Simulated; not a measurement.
# Valence photoemission of Al₂ZnS₄ trilayer: which shell makes which peak

Al₂ZnS₄ trilayer, a = 3.696 Å in the plane. A PBEsol calculation by the program (a plane-wave cutoff of 420 eV and 12 × 12 × 1 k-points). Each shell's density of states is weighted with its atomic cross section and broadened (Gaussian of 0.15 eV, Lorentzian of 0.2 eV growing by 0.08 eV per eV of depth). Atoms further below the surface count less.

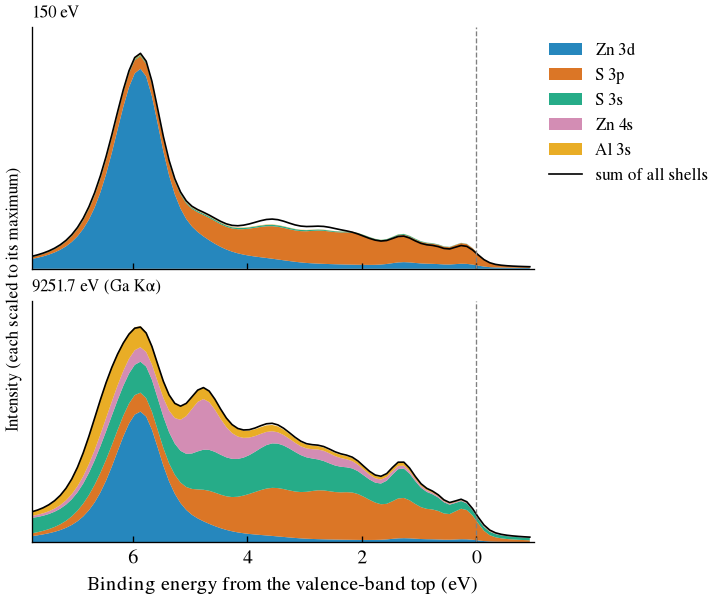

At 150 eV the plotted intensity is mostly Zn 3d (62 %) with S 3p (35 %). At 9251.7 eV the plotted intensity is a mix of S 3p (29 %), S 3s (26 %) and Zn 3d (23 %). The share of S 3s grows the most on going to the higher photon energy. Between 150 and 9251.7 eV the cross section per electron falls by a factor of 600000 for Zn 3d and of 140000 for S 3p. Another strong line lies outside the plot: S 3s at 13.0 eV (with 9251.7 eV photons).

The levels are Kohn–Sham ones, so measured peaks can lie elsewhere, and satellites and background are missing. PBEsol puts filled localised shells such as Zn 3d too high; measured ones lie deeper as a rule.

Measured cost: 59 s on 4 threads of Arm Neoverse V1, shared host (SCF, states at listed k-points and DOS, PBEsol, Al2ZnS4, 21 atoms, k-mesh 12×12×1, cutoff 420 eV).
